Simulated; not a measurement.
## Strain and the band edges of SnO2

Aim: how do the band edges of SnO2 move and split under small strains? The cell was relaxed beforehand at this level; its volume lies 0.5 % over that of the starting entry.

Method: DFT PBEsol, scalar-relativistic, plane waves, PAW; PAW set soft_1.

## Step 1: The starting structure

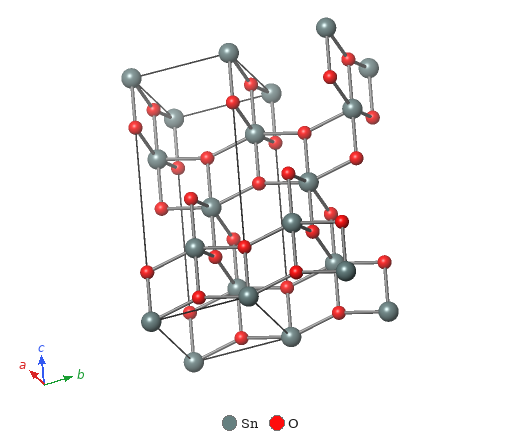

The cell as given, from a free direction (tin teal, oxygen red). 1×2×1 cells are drawn. This picture shows the conventional cell, with its axes. Some periodic images of atoms are drawn too.

## Step 2: Tighter thresholds

The runs that follow take small differences, which need a base closer to rest than an ordinary relaxation gives.

input.yaml

```yaml
crystal:
  lattice:
    - [-2.0051639893, 2.0051639893, 5.1244956413]
    - [2.0051639893, -2.0051639893, 5.1244956413]
    - [2.0051639893, 2.0051639893, -5.1244956413]
  atoms:
    - { symbol: Sn, position: [0.75, 0.25, 0.5] }
    - { symbol: Sn, position: [0.0, 0.0, 0.0] }
    - { symbol: O, position: [0.7971307345, 0.7971307345, 0.0] }
    - { symbol: O, position: [0.9528692655, 0.4528692655, 0.5] }
    - { symbol: O, position: [0.2028692655, 0.2028692655, 0.0] }
    - { symbol: O, position: [0.5471307345, 0.0471307345, 0.5] }
kpoints:
  mp_grid: { grid: [8, 8, 8] }
hamiltonian:
  xc: pbesol
  pseudopotentials: { kind: paw, paw: { folder: soft_1 }, xc_functional: pbe }
scf:
  occupations: { method: fixed }
output:
  forces: true
  stress: true
  eigenvalues: true
basis:
  ecutwfc: 600.0
relax:
  adjacent_minimum: "off"
  f_tol: 0.001
  max_steps: 60
  cell: { stress_tol: 0.01 }
```

The run is started by

```console
dft run input.yaml --threads 4 --pin off --max-ram 16384MiB --backend cpu --events-out ev --progress --plain --runs-dir out
```

Numbers of over 12 decimals in the logs are rounded to 6 here.

The log of the run:

```text
[...]
cell:  # Å, volume = 82.4129 Å³
    - [-2.005632, 2.005632, 5.121922]
    - [2.005632, -2.005632, 5.121922]
    - [2.005632, 2.005632, -5.121922]
  atoms:
    - { symbol: Sn, position: [0.750000, 0.250000, 0.500000] }
    - { symbol: Sn, position: [0, 0, 0] }
    - { symbol: O, position: [0.797066, 0.797066, 0] }
    - { symbol: O, position: [0.952934, 0.452934, 0.500000] }
    - { symbol: O, position: [0.202934, 0.202934, 0] }
    - { symbol: O, position: [0.547066, 0.047066, 0.500000] }
[key lines of the parts left out:]
SCF converged after 6 iterations
Free energy (F): -14142.808323 eV
Fermi energy:    6.829542 eV
P = ⅓ Tr σ = 0.0029 GPa (0.029 kbar)
```

Elapsed: 18 s, on 4 threads of Arm Neoverse V1, shared host; peak memory 0.56 GiB; 69 s of CPU time.

Little changed from the start: no atom moved by 0.005 Å and no cell edge by 0.1 %.

Numbers from this step:

```
free energy                         : -14142.8083 eV
pressure                            : 0.002915 GPa
energy per atom                     : -2357.1347 eV
volume per atom                     : 13.74 Å³/atom
VBM k                               : 0.25, 0.25, 0.25
CBM k                               : 0, 0, 0
gap on the ground-state mesh        : 1.545 eV
direct gap on the ground-state mesh : 1.915 eV
```

## Step 3: Effective masses

The curvature is taken from levels at small steps around each extremum, in 13 directions and at two step lengths.

input.yaml

```yaml
crystal:
  lattice:
    - [-2.0056318197, 2.0056318197, 5.1219220373]
    - [2.0056318197, -2.0056318197, 5.1219220373]
    - [2.0056318197, 2.0056318197, -5.1219220373]
  atoms:
    - { symbol: Sn, position: [0.75, 0.25, 0.5] }
    - { symbol: Sn, position: [0.0, 0.0, 0.0] }
    - { symbol: O, position: [0.7970657986, 0.7970657986, 0.0] }
    - { symbol: O, position: [0.9529342014, 0.4529342014, 0.5] }
    - { symbol: O, position: [0.2029342014, 0.2029342014, 0.0] }
    - { symbol: O, position: [0.5470657986, 0.0470657986, 0.5] }
kpoints:
  mp_grid: { grid: [8, 8, 8] }
hamiltonian:
  xc: pbesol
  pseudopotentials: { kind: paw, paw: { folder: soft_1 }, xc_functional: pbe }
scf:
  occupations: { method: gaussian, width: 0.01 }
  n_extra_bands: 12
output:
  eigenvalues: true
  eigenstates:
    kpoints:
      - [0.0, 0.0, 0.0]
      - [-0.00255365, 0.00255365, 0.00255365]
      - [0.00255365, -0.00255365, 0.00255365]
      - [0.006521434, 0.006521434, -0.006521434]
      - [0.0, 0.0, 0.003611406]
      - [-0.003611406, 0.003611406, 0.0]
      - [0.002805647, 0.006417053, -0.002805647]
      - [-0.006417053, -0.002805647, 0.006417053]
      [... 151 more points cut here ...]
basis:
  ecutwfc: 600.0
checkpoint:
  read: start.run
  write: ck
  compress: false
  write_wavefunctions: false
  write_every: 100000
```

The log of the run:

```text
Warning: checkpoint.read: basis.xc_grid differs: saved 2, current 1 (points along each axis for each point of the dense box; where the key is left out runs that use forces, runs that use the stress, dielectric runs by a finite field, finite-displacement phonons, runs of phonons.displacement_patterns under a GGA or a meta-GGA, phonons by method: dfpt, dielectric runs by the response, runs on support functions, runs on [...]
[...]
--- Band table (eV; the first three rows and the last of 59) ---
  k-point 0: bands = [... 22 lower, 6.1763, 6.1763, 6.4602, 6.4602, 8.3749, 12.3437, 16.0725, 16.5727, ... 8 higher]
  k-point 1: bands = [... 22 lower, 5.7167, 6.2160, 6.2350, 6.5410, 9.3432, 12.4508, 16.3396, 16.5172, ... 8 higher]
  k-point 2: bands = [... 22 lower, 5.6886, 6.0158, 6.3061, 6.7036, 11.0390, 12.8616, 15.8278, 16.0622, ... 8 higher]
  k-point 58: bands = [... 22 lower, 5.8156, 5.8156, 6.5613, 6.5613, 11.0338, 11.0338, 14.4010, 14.4010, ... 8 higher]
[key lines of the parts left out:]
SCF converged after 2 iterations
Free energy (F): -14142.808371 eV
Fermi energy:    7.602248 eV
```

It took 13 s on 4 threads; peak memory 0.64 GiB; 51 s of CPU time.

Numbers from this step:

- free energy: -14142.8084 eV
- gap: 1.541 eV
- least direct gap at the extrema: 1.915 eV

Principal masses from central differences at 0.008 and 0.03 1/Å; none where several bands meet, where no mass tensor could be fitted or where the gap at the point is too small for a parabola. Band extrema:

```csv
band,point,k1,k2,k3,valleys in the zone,degeneracy,E - E_VBM (eV),direct gap there (eV),m1 (m_e),m2 (m_e),m3 (m_e),DOS mass of one valley (m_e),conductivity mass (m_e),non-parabolicity (1/eV)
conduction,Γ,0,0,0,1,1,1.541,1.915,0.202,0.225,0.225,0.217,0.217,-
valence,"(0.17,0.17,0.28)",0.1667,0.1667,0.28,8,1,0,6.748,2.29,2.67,21.3,5.07,3.5,-
valence,P,0.25,0.25,0.25,2,2,-0.0042,7.152,-,-,-,-,-,-
```

The refined gap is 1.541 eV, 4 meV under the value on the ground-state mesh, which misses an extremum.

## Step 4: Strained cell: uniform, +0.5 %

Uniform scaling of the cell gives the volume potentials and the stiffness against it.

The cell differs from the one that the last finished run ended in (a 5.855 → 5.884 Å, b 5.855 → 5.884 Å, c 5.855 → 5.884 Å).

input.yaml

```yaml
crystal:
  lattice:
    - [-2.0156599788, 2.0156599788, 5.1475316475]
    - [2.0156599788, -2.0156599788, 5.1475316475]
    - [2.0156599788, 2.0156599788, -5.1475316475]
  atoms:
    - { symbol: Sn, position: [0.75, 0.25, 0.5] }
    - { symbol: Sn, position: [0.0, 0.0, 0.0] }
    - { symbol: O, position: [0.7970657986, 0.7970657986, 0.0] }
    - { symbol: O, position: [0.9529342014, 0.4529342014, 0.5] }
    - { symbol: O, position: [0.2029342014, 0.2029342014, 0.0] }
    - { symbol: O, position: [0.5470657986, 0.0470657986, 0.5] }
kpoints:
  mp_grid: { grid: [6, 6, 6] }
hamiltonian:
  xc: pbesol
  pseudopotentials: { kind: paw, paw: { folder: soft_1 }, xc_functional: pbe }
scf:
  occupations: { method: gaussian, width: 0.01 }
  n_extra_bands: 8
output:
  forces: true
  stress: true
  eigenvalues: true
  eigenstates:
    kpoints:
      - [0.0, 0.0, 0.0]
      - [0.386576608, 0.280019696, 0.166701848]
      - [-0.166701848, -0.166701848, -0.280019696]
      - [-0.166701848, -0.166701848, -0.386576608]
      - [0.280019696, 0.386576608, 0.166701848]
  write_potential: true
  volumetric_format: npy
basis:
  ecutwfc: 600.0
relax:
  adjacent_minimum: "off"
  f_tol: 0.002
  max_steps: 30
```

The log of the run:

```text
[...]
--- Relaxed structure (4 steps of the walk, 4 accepted, 0 SCFs on fresh bases) ---
  F+E_penalty+E_count = -14142.79959846 eV   max|allowed force component| = 2.189e-4 eV/Å
  atoms:
    - { symbol: Sn, position: [0.750000, 0.25, 0.500000] }
    - { symbol: Sn, position: [0, 0, 0] }
    - { symbol: O, position: [0.797677, 0.797677, 0] }
    - { symbol: O, position: [0.952323, 0.452323, 0.5] }
    - { symbol: O, position: [0.202323, 0.202323, 0] }
    - { symbol: O, position: [0.547677, 0.047677, 0.5] }
[key lines of the parts left out:]
SCF converged after 3 iterations
Free energy (F): -14142.799598 eV
Fermi energy:    7.334264 eV
P = ⅓ Tr σ = -2.2030 GPa (-22.030 kbar)
```

Run time: 10 s. Hardware: 4 threads; peak memory 0.53 GiB.

Step by step:

```csv
step,energy less that of the first step (eV),largest force component (eV/Å)
1,0.0000,0.0907
2,-0.0010,0.0268
3,-0.0011,0.0002
4,-0.0011,0.0002
```

Forces are held to the 16 operations that the run works with; a distortion that breaks them can't arise in this run.

The relaxed structure:

```
Sn O
1.0
    -2.01566    2.01566    5.14753
     2.01566   -2.01566    5.14753
     2.01566    2.01566   -5.14753
Sn O
2 4
Direct
  0.75000 0.25000 0.50000
  0.00000 0.00000 0.00000
  0.79768 0.79768 0.00000
  0.95232 0.45232 0.50000
  0.20232 0.20232 0.00000
  0.54768 0.04768 0.50000
```

From the run's Fermi level; bands 1 to 26 are filled. Levels at the listed points:

```csv
k1,k2,k3,band 24 (eV),band 25 (eV),band 26 (eV),band 27 (eV),band 28 (eV),band 29 (eV)
0,0,0,-1.341,-1.049,-1.049,0.7166,4.71,8.486
0.3866,0.28,0.1667,-1.272,-0.7818,-0.6996,5.896,6.258,6.999
-0.1667,-0.1667,-0.28,-1.272,-0.7818,-0.6996,5.896,6.258,6.999
-0.1667,-0.1667,-0.3866,-1.272,-0.7818,-0.6996,5.896,6.258,6.999
0.28,0.3866,0.1667,-1.272,-0.7818,-0.6996,5.896,6.258,6.999
```

The pressure is -2.20 GPa.

## Step 5: Strained cell: uniform, -0.5 %

The same strain reversed: the difference of the two runs gives the linear term.

The cell differs from the one that the last finished run ended in (a 5.884 → 5.826 Å, b 5.884 → 5.826 Å, c 5.884 → 5.826 Å).

input.yaml, as its differences from that of step 4:

```diff
@@ -2,5 +2,5 @@
   lattice:
-    - [-2.0156599788, 2.0156599788, 5.1475316475]
-    - [2.0156599788, -2.0156599788, 5.1475316475]
-    - [2.0156599788, 2.0156599788, -5.1475316475]
+    - [-1.9956036606, 1.9956036606, 5.0963124272]
+    - [1.9956036606, -1.9956036606, 5.0963124272]
+    - [1.9956036606, 1.9956036606, -5.0963124272]
   atoms:
```

The log of the run:

```text
[...]
Crystal: 6 atoms, lattice volume = 81.183 Å³
Basis set: ecut = 600 eV, 2701 PW (Γ), exchange–correlation on 96×96×96 points (8 copies of the dense FFT grid, shifted against one another)
Bands: 34, of which v1, the nominal top of the filled ones, is band 26 counted from 1 (25 counted from 0)
Symmetry: 16 space group operations
[...]
--- Relaxed structure (4 steps of the walk, 4 accepted, 0 SCFs on fresh bases) ---
  F+E_penalty+E_count = -14142.79924863 eV   max|allowed force component| = 2.310e-4 eV/Å
  atoms:
    - { symbol: Sn, position: [0.75, 0.250000, 0.5] }
    - { symbol: Sn, position: [0, 0, 0] }
    - { symbol: O, position: [0.796453, 0.796453, 0] }
    - { symbol: O, position: [0.953547, 0.453547, 0.5] }
    - { symbol: O, position: [0.203547, 0.203547, 0] }
    - { symbol: O, position: [0.546453, 0.046453, 0.500000] }
[key lines of the parts left out:]
SCF converged after 3 iterations
Free energy (F): -14142.799249 eV
Fermi energy:    7.864492 eV
P = ⅓ Tr σ = 2.3844 GPa (23.844 kbar)
```

It took 10 s on 4 threads; peak memory 0.53 GiB; 38 s of CPU time.

Step by step:

```csv
step,energy less that of the first step (eV),largest force component (eV/Å)
1,0.0000,0.0965
2,-0.0011,0.0299
3,-0.0012,0.0002
4,-0.0012,0.0002
```

The run keeps the 16 symmetry operations that it works with, so distortions that break them were not tested.

The relaxed structure:

```xyz
6
Lattice="-1.9956 1.9956 5.0963 1.9956 -1.9956 5.0963 1.9956 1.9956 -5.0963" Properties=species:S:1:pos:R:3 pbc="T T T"
Sn    0.0000    1.9956    2.5482
Sn    0.0000    0.0000    0.0000
O     0.0000    0.0000    8.1179
O     0.0000    1.9956    4.6228
O     0.0000    0.0000    2.0747
O     0.0000    1.9956    0.4735
```

From the run's Fermi level; bands 1 to 26 are filled. Levels at the listed points:

```csv
k1,k2,k3,band 24 (eV),band 25 (eV),band 26 (eV),band 27 (eV),band 28 (eV),band 29 (eV)
0,0,0,-1.502,-1.226,-1.226,0.8418,4.785,8.466
0.3866,0.28,0.1667,-1.383,-0.9073,-0.8275,6.074,6.472,7.081
-0.1667,-0.1667,-0.28,-1.383,-0.9073,-0.8275,6.074,6.472,7.081
-0.1667,-0.1667,-0.3866,-1.383,-0.9073,-0.8275,6.074,6.472,7.081
0.28,0.3866,0.1667,-1.383,-0.9073,-0.8275,6.074,6.472,7.081
```

The pressure is 2.38 GPa.

First to last step the energy falls by 0.001 eV; the largest move, 0.006 Å, is that of O3 and 3 other atoms alike.

## Step 6: Strained cell: along x, +0.5 %

A stretch along x gives the potentials and stresses for that axis.

The cell differs from the one that the last finished run ended in (a 5.826 → 5.858 Å, b 5.826 → 5.858 Å, c 5.826 → 5.858 Å).

input.yaml, as its differences from that of step 5:

```diff
@@ -2,5 +2,5 @@
   lattice:
-    - [-1.9956036606, 1.9956036606, 5.0963124272]
-    - [1.9956036606, -1.9956036606, 5.0963124272]
-    - [1.9956036606, 1.9956036606, -5.0963124272]
+    - [-2.0156599788, 2.0056318197, 5.1219220373]
+    - [2.0156599788, -2.0056318197, 5.1219220373]
+    - [2.0156599788, 2.0056318197, -5.1219220373]
   atoms:
```

The log of the run:

```text
[...]
Crystal: 6 atoms, lattice volume = 82.825 Å³
Basis set: ecut = 600 eV, 2741 PW (Γ), exchange–correlation on 96×96×96 points (8 copies of the dense FFT grid, shifted against one another)
Bands: 34, of which v1, the nominal top of the filled ones, is band 26 counted from 1 (25 counted from 0)
Symmetry: 8 space group operations
[...]
F+E_penalty+E_count = -14142.80642141 eV   max|allowed force component| = 8.454e-5 eV/Å
  atoms:
    - { symbol: Sn, position: [0.750309, 0.250309, 0.500000] }
    - { symbol: Sn, position: [-0.000309026, -0.000309026, 0] }
    - { symbol: O, position: [0.797005, 0.797005, 0] }
    - { symbol: O, position: [0.952995, 0.452995, 0.500000] }
    - { symbol: O, position: [0.202840, 0.202840, 0] }
    - { symbol: O, position: [0.547160, 0.047160, 0.500000] }
[key lines of the parts left out:]
SCF converged after 4 iterations
Free energy (F): -14142.806421 eV
Fermi energy:    7.510448 eV
P = ⅓ Tr σ = -0.7738 GPa (-7.738 kbar)
```

Run time: 16 s. Hardware: 4 threads; peak memory 0.57 GiB; 62 s of CPU time.

Hardly anything moved in the relaxation; the energy changed by under 0.2 meV an atom.

From the run's Fermi level; bands 1 to 26 are filled. Levels at the listed points:

```csv
k1,k2,k3,band 24 (eV),band 25 (eV),band 26 (eV),band 27 (eV),band 28 (eV),band 29 (eV)
0,0,0,-1.389,-1.121,-1.103,0.7584,4.725,8.484
0.3866,0.28,0.1667,-1.316,-0.8245,-0.7424,5.951,6.327,7.016
-0.1667,-0.1667,-0.28,-1.316,-0.8245,-0.7424,5.951,6.327,7.016
-0.1667,-0.1667,-0.3866,-1.316,-0.8245,-0.7424,5.951,6.327,7.016
0.28,0.3866,0.1667,-1.316,-0.8245,-0.7424,5.951,6.327,7.016
```

## Step 7: Strained cell: along x, -0.5 %

The same strain reversed: the difference of the two runs gives the linear term.

input.yaml, as its differences from that of step 6:

```diff
@@ -2,5 +2,5 @@
   lattice:
-    - [-2.0156599788, 2.0056318197, 5.1219220373]
-    - [2.0156599788, -2.0056318197, 5.1219220373]
-    - [2.0156599788, 2.0056318197, -5.1219220373]
+    - [-1.9956036606, 2.0056318197, 5.1219220373]
+    - [1.9956036606, -2.0056318197, 5.1219220373]
+    - [1.9956036606, 2.0056318197, -5.1219220373]
   atoms:
```

The log of the run:

```text
[...]
Crystal: 6 atoms, lattice volume = 82.001 Å³
Basis set: ecut = 600 eV, 2727 PW (Γ), exchange–correlation on 96×96×96 points (8 copies of the dense FFT grid, shifted against one another)
Bands: 34, of which v1, the nominal top of the filled ones, is band 26 counted from 1 (25 counted from 0)
Symmetry: 8 space group operations
[...]
F+E_penalty+E_count = -14142.80636792 eV   max|allowed force component| = 9.398e-5 eV/Å
  atoms:
    - { symbol: Sn, position: [0.749682, 0.249682, 0.500000] }
    - { symbol: Sn, position: [0.000318155, 0.000318155, 0] }
    - { symbol: O, position: [0.797130, 0.797130, 0] }
    - { symbol: O, position: [0.952870, 0.452870, 0.500000] }
    - { symbol: O, position: [0.203036, 0.203036, 0] }
    - { symbol: O, position: [0.546964, 0.046964, 0.500000] }
[key lines of the parts left out:]
SCF converged after 4 iterations
Free energy (F): -14142.806368 eV
Fermi energy:    7.683654 eV
P = ⅓ Tr σ = 0.8113 GPa (8.113 kbar)
```

The job ended after 16 s (4 threads; peak memory 0.57 GiB).

No atom moved by 0.005 Å in the relaxation.

From the run's Fermi level; bands 1 to 26 are filled. Levels at the listed points:

```csv
k1,k2,k3,band 24 (eV),band 25 (eV),band 26 (eV),band 27 (eV),band 28 (eV),band 29 (eV)
0,0,0,-1.438,-1.169,-1.152,0.7989,4.769,8.468
0.3866,0.28,0.1667,-1.339,-0.8635,-0.7836,6.02,6.405,7.061
-0.1667,-0.1667,-0.28,-1.339,-0.8635,-0.7836,6.02,6.405,7.061
-0.1667,-0.1667,-0.3866,-1.339,-0.8635,-0.7836,6.02,6.405,7.061
0.28,0.3866,0.1667,-1.339,-0.8635,-0.7836,6.02,6.405,7.061
```

## Step 8: Strained cell: along z, +0.5 %

A stretch along z gives the potentials and stresses for that axis.

The cell differs from the one that the last finished run ended in (a 5.851 → 5.877 Å, b 5.851 → 5.877 Å, c 5.851 → 5.877 Å).

input.yaml, as its differences from that of step 7:

```diff
@@ -2,5 +2,5 @@
   lattice:
-    - [-1.9956036606, 2.0056318197, 5.1219220373]
-    - [1.9956036606, -2.0056318197, 5.1219220373]
-    - [1.9956036606, 2.0056318197, -5.1219220373]
+    - [-2.0056318197, 2.0056318197, 5.1475316475]
+    - [2.0056318197, -2.0056318197, 5.1475316475]
+    - [2.0056318197, 2.0056318197, -5.1475316475]
   atoms:
```

The log of the run:

```text
[...]
Crystal: 6 atoms, lattice volume = 82.825 Å³
Basis set: ecut = 600 eV, 2745 PW (Γ), exchange–correlation on 96×96×96 points (8 copies of the dense FFT grid, shifted against one another)
Bands: 34, of which v1, the nominal top of the filled ones, is band 26 counted from 1 (25 counted from 0)
Symmetry: 16 space group operations
[...]
--- Relaxed structure (4 steps of the walk, 4 accepted, 0 SCFs on fresh bases) ---
  F+E_penalty+E_count = -14142.80699693 eV   max|allowed force component| = 1.953e-4 eV/Å
  atoms:
    - { symbol: Sn, position: [0.75, 0.250000, 0.500000] }
    - { symbol: Sn, position: [0, 0, 0] }
    - { symbol: O, position: [0.797632, 0.797632, 0] }
    - { symbol: O, position: [0.952368, 0.452368, 0.500000] }
    - { symbol: O, position: [0.202368, 0.202368, 0] }
    - { symbol: O, position: [0.547632, 0.047632, 0.500000] }
[key lines of the parts left out:]
SCF converged after 3 iterations
Free energy (F): -14142.806997 eV
Fermi energy:    7.504854 eV
P = ⅓ Tr σ = -0.7014 GPa (-7.014 kbar)
```

Elapsed: 9.8 s, on 4 threads; peak memory 0.53 GiB.

(Continued in part 2 of 2.)

[Launcher and loader lines and one remark on files are left out of these logs.]

[Logs are printed without paths, hosts, clocks, repeated set-up lines and the standing remarks that a program may print on its own settings, such as how far it seeks lower states.]

[Hosts, paths, dates, database ids (printed as entryN), source tags and the programs' standing remarks are cut or masked in the printed files.]
